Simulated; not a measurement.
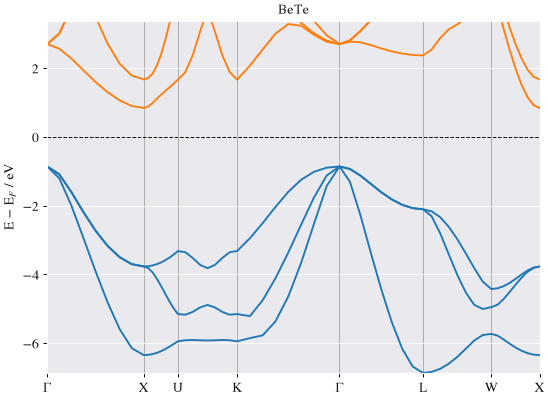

Band structure. Energies are counted from the Fermi level. The path runs straight from each named point to the next.

**Which Bravais lattice do the labels of the path belong to?**

A face-centred cubic lattice: the path Γ–X–U–K–Γ–L–W–X runs through the special points of its Brillouin zone.

Calculation on BeTe, space group F-43m, 2 atoms in the cell, a database entry, rescaled; a = 3.89 Å, b = 3.89 Å, c = 3.89 Å, α = 60.00°, β = 60.00°, γ = 60.00°.

Method: DFT with PBEsol, PAW plane waves, no spin polarisation, 8×8×8 k mesh, 420 eV cutoff, Fermi-Dirac smearing of 0.1 eV.

**Is there a gap? Give its size, its kind and where the band edges lie.**

The material is gapped. The gap along this path is 1.70 eV and indirect, from the valence-band top at Γ to the conduction-band bottom at X; the smallest direct gap is 3.56 eV, at Γ.

**What are the direct gaps at X, Γ and U?**

The direct gaps are 4.61 eV at X, 3.56 eV at Γ and 4.99 eV at U.

**How many bands meet at the valence-band top?**

Three bands meet at the valence-band top at Γ: it is triply degenerate (spin aside).

Spin-orbit coupling is left out, which matters for Te.

Cost: the run behind this (2 atoms in its input) took 17 s of wall time on one thread (processor not recorded). The program was a development build.
